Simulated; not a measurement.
## Run report: Si3H7 (charge +1), geometry relaxation

System: Si3H7, charge +1.
Method: RKS PBE-D4/def2-SVP.

Figures and captions count atoms from 1; the log counts them from 0 in places.

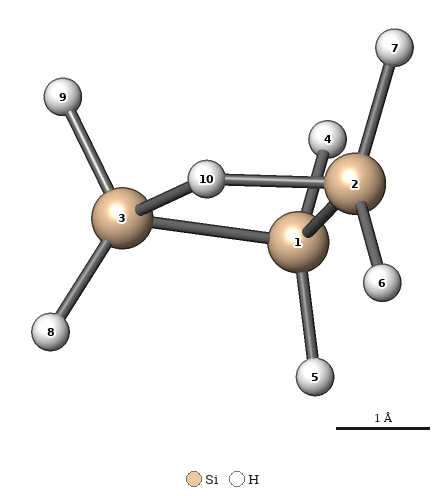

Figure 1. The starting structure (ball-and-stick view, seen at a tilt; atoms are numbered from 1 in the order of the input). Bond lengths as drawn: H–Si 1.47 to 1.61 Å and Si–Si 1.96 to 1.97 Å.

**Summary**

| quantity | value |
| --- | --- |
| outcome | converged |
| total energy | −23718.4942 eV |
| mean-field energy | −23718.2924 eV |
| dispersion energy | −0.2018 eV |
| SCF solution under orbital rotations | stable |
| largest force (length of the vector) at the end | 0.025 eV/Å |
| hardware | 2 threads of Intel Xeon, 15 GiB of memory available, shared host |
| wall time | 7.5 s (CPU time 14 s) |
| peak memory | 0.14 GiB |

**Input**
```yaml
crystal:
  periodic: [false, false, false]
  atoms:
    - {symbol: Si, position_ang: [-0.961993, -0.167598, -0.385466]}
    - {symbol: Si, position_ang: [0.200175, 1.409798, -0.342660]}
    - {symbol: Si, position_ang: [0.329194, -1.317494, 0.554908]}
    - {symbol: H, position_ang: [-1.985993, 0.121555, 0.632043]}
    - {symbol: H, position_ang: [-0.888129, -0.622500, -1.783857]}
    - {symbol: H, position_ang: [1.047415, 1.681012, -1.595885]}
    - {symbol: H, position_ang: [-0.038942, 2.414693, 0.795499]}
    - {symbol: H, position_ang: [1.231169, -2.208016, -0.316666]}
    - {symbol: H, position_ang: [0.145498, -1.471561, 2.074208]}
    - {symbol: H, position_ang: [0.921608, 0.160111, 0.367876]}
basis:
  gaussian: {orbitals: def2-SVP}
total_charge: 1
hamiltonian: {xc: pbe, dispersion: d4}
relax: {f_tol: 0.03, max_steps: 250}
```

Command:
```bash
dft run in.yaml --threads 2 --pin off --events-out ev --progress --plain --max-ram 4352MiB
```

**The program's output**
```
Functional definition: PBE
  name "PBE"
  cite "Perdew, Burke & Ernzerhof, Phys. Rev. Lett. 77, 3865 (1996) doi:10.1103/PhysRevLett.77.3865"
  parent pbe
  parameter kappa = 0.804
  parameter beta = 0.06672455060314922
  exchange = pbe_x(kappa = kappa, mu = beta*pi^2/3)
  correlation = pbe_c(beta = beta)
994 factors; their error is unknown
mean field evaluation 1: about -23710.2201 eV, gradient 3.2e1 eV
mean field evaluation 2: about -23707.0410 eV, gradient 4.3e1 eV
mean field evaluation 4: about -23714.2472 eV, gradient 1.4e0 eV
mean field evaluation 8: about -23714.1516 eV, gradient 1.9e-2 eV
mean field -23714.15160351 eV, -871.4789973998 hartree, gradient 1.4e-5 eV, S^2 0.000000; 0 other end points of the search recorded, 0 dependent functions left out
the calculation of the forces begins
reference -23714.15163928 eV, -871.4789987142 hartree; 24, 24 occupied and 65, 65 virtual orbitals, 994 factors
relax step   1: F+E_penalty+E_count = -23714.36176345 eV  Δ(F+E_penalty+E_count) = +0.000e0 eV  max|allowed force component| = 1.053e1 eV/Å  Δτ_max = 0.0000 Å  (24 SCF iters, accepted)
these checks for a lower state are left out or cut short: starts, cluster_reference, orbital_swaps, neighbouring_geometries, increment
994 factors; their error is unknown
mean field evaluation 16: about -23716.4802 eV, gradient 1.8e1 eV
mean field -23716.74758608 eV, -871.5743979996 hartree, gradient 1.3e-5 eV, S^2 0.000000; 0 other end points of the search recorded, 0 dependent functions left out
the calculation of the forces begins
reference -23716.74762251 eV, -871.5743993382 hartree; 24, 24 occupied and 65, 65 virtual orbitals, 994 factors
relax step   2: F+E_penalty+E_count = -23716.95396525 eV  Δ(F+E_penalty+E_count) = -2.592e0 eV  max|allowed force component| = 2.162e0 eV/Å  Δτ_max = 0.1946 Å  (30 SCF iters, accepted)
these checks for a lower state are left out or cut short: starts, cluster_reference, orbital_swaps, neighbouring_geometries, increment
994 factors; their error is unknown
mean field -23717.67848225 eV, -871.6086078028 hartree, gradient 1.4e-5 eV, S^2 0.000000; 0 other end points of the search recorded, 0 dependent functions left out
the calculation of the forces begins
reference -23717.67851891 eV, -871.6086091499 hartree; 24, 24 occupied and 65, 65 virtual orbitals, 994 factors
relax step   3: F+E_penalty+E_count = -23717.88269904 eV  Δ(F+E_penalty+E_count) = -9.287e-1 eV  max|allowed force component| = 7.968e-1 eV/Å  Δτ_max = 0.1948 Å  (24 SCF iters, accepted)
these checks for a lower state are left out or cut short: starts, cluster_reference, orbital_swaps, neighbouring_geometries, increment
994 factors; their error is unknown
mean field evaluation 32: about -23718.2362 eV, gradient 1.0e-1 eV
mean field -23718.13620643 eV, -871.6254288563 hartree, gradient 1.8e-5 eV, S^2 0.000000; 0 other end points of the search recorded, 0 dependent functions left out
the calculation of the forces begins
reference -23718.13624394 eV, -871.6254302345 hartree; 24, 24 occupied and 65, 65 virtual orbitals, 994 factors
relax step   4: F+E_penalty+E_count = -23718.33899135 eV  Δ(F+E_penalty+E_count) = -4.563e-1 eV  max|allowed force component| = 4.258e-1 eV/Å  Δτ_max = 0.1950 Å  (24 SCF iters, accepted)
these checks for a lower state are left out or cut short: starts, cluster_reference, orbital_swaps, neighbouring_geometries, increment
994 factors; their error is unknown
mean field -23718.28150335 eV, -871.6307684196 hartree, gradient 1.6e-5 eV, S^2 0.000000; 0 other end points of the search recorded, 0 dependent functions left out
the calculation of the forces begins
reference -23718.28154100 eV, -871.6307698032 hartree; 24, 24 occupied and 65, 65 virtual orbitals, 994 factors
relax step   5: F+E_penalty+E_count = -23718.48355297 eV  Δ(F+E_penalty+E_count) = -1.446e-1 eV  max|allowed force component| = 2.690e-1 eV/Å  Δτ_max = 0.1943 Å  (25 SCF iters, accepted)
these checks for a lower state are left out or cut short: starts, cluster_reference, orbital_swaps, neighbouring_geometries, increment
994 factors; their error is unknown
mean field -23718.29135657 eV, -871.6311305187 hartree, gradient 1.5e-5 eV, S^2 0.000000; 0 other end points of the search recorded, 0 dependent functions left out
the calculation of the forces begins
reference -23718.29139416 eV, -871.6311319001 hartree; 24, 24 occupied and 65, 65 virtual orbitals, 994 factors
relax step   6: F+E_penalty+E_count = -23718.49325575 eV  Δ(F+E_penalty+E_count) = -9.703e-3 eV  max|allowed force component| = 8.901e-2 eV/Å  Δτ_max = 0.0300 Å  (26 SCF iters, accepted)
these checks for a lower state are left out or cut short: starts, cluster_reference, orbital_swaps, neighbouring_geometries, increment
994 factors; their error is unknown
mean field -23718.29237732 eV, -871.6311680305 hartree, gradient 1.5e-5 eV, S^2 0.000000; 0 other end points of the search recorded, 0 dependent functions left out
the calculation of the forces begins
reference -23718.29241490 eV, -871.6311694114 hartree; 24, 24 occupied and 65, 65 virtual orbitals, 994 factors
relax step   7: F+E_penalty+E_count = -23718.49414831 eV  Δ(F+E_penalty+E_count) = -8.926e-4 eV  max|allowed force component| = 2.308e-2 eV/Å  Δτ_max = 0.0113 Å  (27 SCF iters, accepted)
994 factors; their error is unknown
mean field evaluation 64: about -23718.3929 eV, gradient 3.6e-1 eV
```

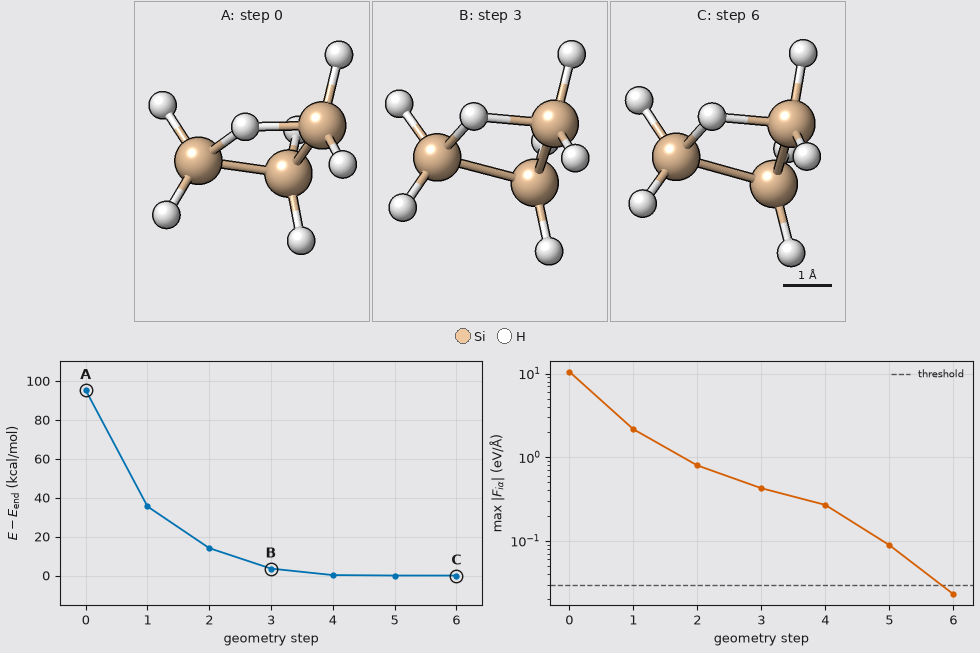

Figure 2. Frames of the relaxation (ball-and-stick view, seen at a tilt) above the curves, on which the letters mark them (the first geometry is step 0 here and step 1 in the log).

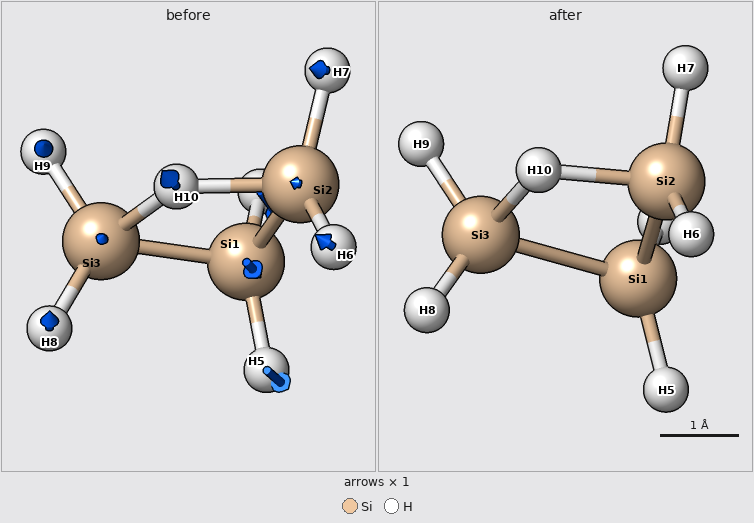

Figure 3. Before (left) and after (right) the relaxation, at one scale (ball-and-stick view, seen at a tilt). The blue arrows give the displacements, at true length. The largest moves after the best rigid fit, 0.68 Å, are those of H4 and H5. By element the largest moves are H 0.68 Å, Si 0.46 Å. Among the contacts that change: Si1–Si2 1.960 → 2.341 Å, Si1–Si3 1.968 → 2.341 Å, Si3–H10 1.603 → 1.695 Å, Si2–H10 1.608 → 1.695 Å. Among the angles that change: Si2–Si1–Si3 94.1° → 69.8°, Si1–Si3–H10 69.4° → 92.9°, Si1–Si2–H10 69.5° → 92.9°. After 6 geometry steps the energy has fallen by 95.3 kcal/mol. The largest force component goes from 11 to 0.023 eV/Å. (Atoms are counted from 1 in the order of the input.)

```
mean field -23718.29237732 eV, -871.6311680305 hartree, gradient 1.5e-5 eV, S^2 0.000000; 1 other end points of the search recorded, 0 dependent functions left out
the calculation of the forces begins
reference -23718.29241490 eV, -871.6311694114 hartree; 24, 24 occupied and 65, 65 virtual orbitals, 994 factors
Total energy: -23718.49418589 eV, -871.6385843586 hartree
Atom 0 at    -1.380617    -0.244161    -0.552071 Å, force     0.023080     0.003244     0.009236 eV/Å
Atom 1 at     0.320432     1.338120    -0.265987 Å, force    -0.020442     0.005308    -0.010747 eV/Å
Atom 2 at     0.436492    -1.204055     0.568638 Å, force    -0.019458    -0.012703    -0.004851 eV/Å
Atom 3 at    -2.575607    -0.015396     0.311627 Å, force    -0.000445    -0.000129    -0.001240 eV/Å
Atom 4 at    -1.543928    -0.713914    -1.958834 Å, force    -0.001326     0.000413     0.000410 eV/Å
Atom 5 at     1.281408     1.615826    -1.377972 Å, force     0.000469     0.001259     0.004511 eV/Å
Atom 6 at     0.259478     2.306856     0.871968 Å, force     0.003930    -0.000806    -0.002771 eV/Å
Atom 7 at     1.446672    -2.005545    -0.189164 Å, force     0.000464     0.001802     0.004166 eV/Å
Atom 8 at     0.425110    -1.313018     2.060322 Å, force     0.003644    -0.000379    -0.002873 eV/Å
Atom 9 at     1.330563     0.235288     0.531473 Å, force     0.010085     0.001991     0.004161 eV/Å
Dipole moment:     0.111435     0.019816     0.044492 e Å
```

**Trajectory as extended XYZ (Å, eV, eV/Å), 7 frames, from step=1 to step=7**
```
10
Properties=species:S:1:pos:R:3:forces:R:3 step=1 energy=-23714.36176
Si   -0.9620   -0.1676   -0.3855  -10.5300  -2.0903  -4.1424
Si    0.2002    1.4098   -0.3427    4.4330   6.7431  -0.0575
Si    0.3292   -1.3175    0.5549    4.7535  -4.9515   3.6816
H    -1.9860    0.1216    0.6320   -1.2381  -0.1085  -0.1454
H    -0.8881   -0.6225   -1.7839   -0.9688  -0.2885  -0.7330
H     1.0474    1.6810   -1.5959   -0.0427   0.0399   0.8007
H    -0.0389    2.4147    0.7955    0.5403  -0.3539  -0.4807
H     1.2312   -2.2080   -0.3167   -0.0822   0.4566   0.6707
H     0.1455   -1.4716    2.0742    0.5109   0.0549  -0.6314
H     0.9216    0.1601    0.3679    2.6241   0.4983   1.0373
10
Properties=species:S:1:pos:R:3:forces:R:3 step=2 energy=-23716.95397
Si   -1.1402   -0.2010   -0.4562   -2.1624  -0.4279  -0.8518
Si    0.2703    1.4764   -0.3313    0.5935   0.6682   0.0652
Si    0.4026   -1.3582    0.6008    0.5990  -0.4438   0.4082
H    -2.0931    0.1115    0.6177   -1.1998  -0.1278  -0.2098
H    -0.9734   -0.6473   -1.8462   -0.9926  -0.2667  -0.6637
H     1.0754    1.6999   -1.5778    0.2960   0.2031   0.3649
H    -0.0030    2.4283    0.7963    0.5018   0.0642  -0.0863
H     1.2589   -2.2092   -0.2919    0.2860   0.0875   0.4062
H     0.1815   -1.4783    2.0809    0.4983  -0.0558  -0.0591
H     1.0209    0.1780    0.4075    1.5802   0.2989   0.6262
10
Properties=species:S:1:pos:R:3:forces:R:3 step=3 energy=-23717.88270
Si   -1.2514   -0.2214   -0.5004   -0.7968  -0.1572  -0.3138
Si    0.2814    1.4261   -0.3108    0.3450  -0.0249   0.1648
Si    0.4083   -1.3048    0.5869    0.3167   0.1475   0.0983
H    -2.2587    0.0793    0.5457   -0.7461  -0.1507  -0.3438
H    -1.1436   -0.6762   -1.9079   -0.7817  -0.1259  -0.2651
H     1.1250    1.7128   -1.5177    0.1837   0.0358   0.2571
H     0.0757    2.4216    0.7926    0.3134  -0.0515  -0.0274
H     1.3061   -2.1795   -0.2379    0.1716   0.1415   0.2199
H     0.2579   -1.4683    2.0708    0.3015   0.0537  -0.0652
H     1.1993    0.2104    0.4788    0.6928   0.1317   0.2751
10
Properties=species:S:1:pos:R:3:forces:R:3 step=4 energy=-23718.33899
Si   -1.3306   -0.2358   -0.5320   -0.1624  -0.0321  -0.0639
Si    0.3083    1.3608   -0.2785    0.1586   0.0739   0.0493
Si    0.4280   -1.2310    0.5731    0.1538  -0.0165   0.0749
H    -2.4224    0.0386    0.4479   -0.2862  -0.1128  -0.2950
H    -1.3324   -0.6998   -1.9505   -0.4258  -0.0180   0.0118
H     1.1787    1.6881   -1.4556    0.1076  -0.0785   0.1681
H     0.1506    2.3827    0.8084    0.1743  -0.1232   0.0217
H     1.3543   -2.1182   -0.2049    0.0939   0.1713   0.0832
H     0.3271   -1.4212    2.0577    0.1591   0.1271  -0.0603
H     1.3385    0.2359    0.5344    0.0271   0.0089   0.0103
10
Properties=species:S:1:pos:R:3:forces:R:3 step=5 energy=-23718.48355
Si   -1.3802   -0.2445   -0.5518   -0.1370  -0.0237  -0.0550
Si    0.3202    1.3220   -0.2612    0.1240   0.2690  -0.0264
Si    0.4352   -1.1884    0.5633    0.1439  -0.2199   0.1327
H    -2.5696   -0.0084    0.3302    0.0894  -0.0313  -0.1053
H    -1.5253   -0.7157   -1.9680   -0.0193   0.0425   0.1339
H     1.2657    1.6212   -1.3871   -0.0319  -0.0455   0.0740
H     0.2436    2.3120    0.8637    0.0201  -0.0803  -0.0407
H     1.4318   -2.0166   -0.1930   -0.0365   0.0770   0.0332
H     0.4102   -1.3235    2.0573    0.0146   0.0421  -0.0797
H     1.3685    0.2420    0.5464   -0.1672  -0.0300  -0.0666
10
Properties=species:S:1:pos:R:3:forces:R:3 step=6 energy=-23718.49326
Si   -1.3800   -0.2444   -0.5518   -0.0671  -0.0115  -0.0270
Si    0.3186    1.3329   -0.2652    0.0530   0.0890  -0.0033
Si    0.4345   -1.1996    0.5664    0.0591  -0.0687   0.0478
H    -2.5751   -0.0138    0.3156    0.0330  -0.0090  -0.0311
H    -1.5403   -0.7145   -1.9614   -0.0011   0.0143   0.0440
H     1.2782    1.6162   -1.3786   -0.0134  -0.0109   0.0177
H     0.2569    2.3066    0.8701    0.0009  -0.0203  -0.0139
H     1.4435   -2.0066   -0.1895   -0.0142   0.0179   0.0083
H     0.4227   -1.3141    2.0589   -0.0002   0.0082  -0.0228
H     1.3410    0.2371    0.5355   -0.0500  -0.0090  -0.0198
10
Properties=species:S:1:pos:R:3:forces:R:3 step=7 energy=-23718.49415
Si   -1.3806   -0.2442   -0.5521    0.0231   0.0032   0.0092
Si    0.3204    1.3381   -0.2660   -0.0204   0.0053  -0.0107
Si    0.4365   -1.2041    0.5686   -0.0195  -0.0127  -0.0049
H    -2.5756   -0.0154    0.3116   -0.0004  -0.0001  -0.0012
H    -1.5439   -0.7139   -1.9588   -0.0013   0.0004   0.0004
H     1.2814    1.6158   -1.3780    0.0005   0.0013   0.0045
H     0.2595    2.3069    0.8720    0.0039  -0.0008  -0.0028
H     1.4467   -2.0055   -0.1892    0.0005   0.0018   0.0042
H     0.4251   -1.3130    2.0603    0.0036  -0.0004  -0.0029
H     1.3306    0.2353    0.5315    0.0101   0.0020   0.0042
```
